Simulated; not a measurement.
# EuMg₂Bi₂: which moments are parallel?

EuMg₂Bi₂, trigonal, space group P3̄m1 (No. 164). Collinear spins, PBE+U. Arrows show the moments; their direction in space is only a way to draw them. Other atoms are drawn small. Thin lines mark a cell that repeats in the calculation.

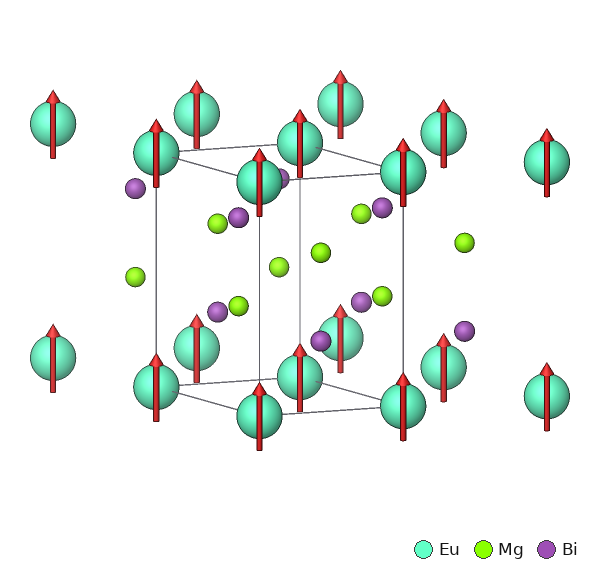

The Eu atoms carry 6.96 μB each, as the program attributes them to the atoms. The cell that ran holds one such atom, so the moments of all Eu atoms are parallel by construction. One run doesn't tell whether another order has a lower energy.

Run time: 3.5 s on 4 threads of AMD EPYC 9R45 (Zen 5), shared host (SCF, PBE+U, spin-polarised, EuMg2Bi2, 5 atoms, k-mesh 8×8×4, cutoff 420 eV).
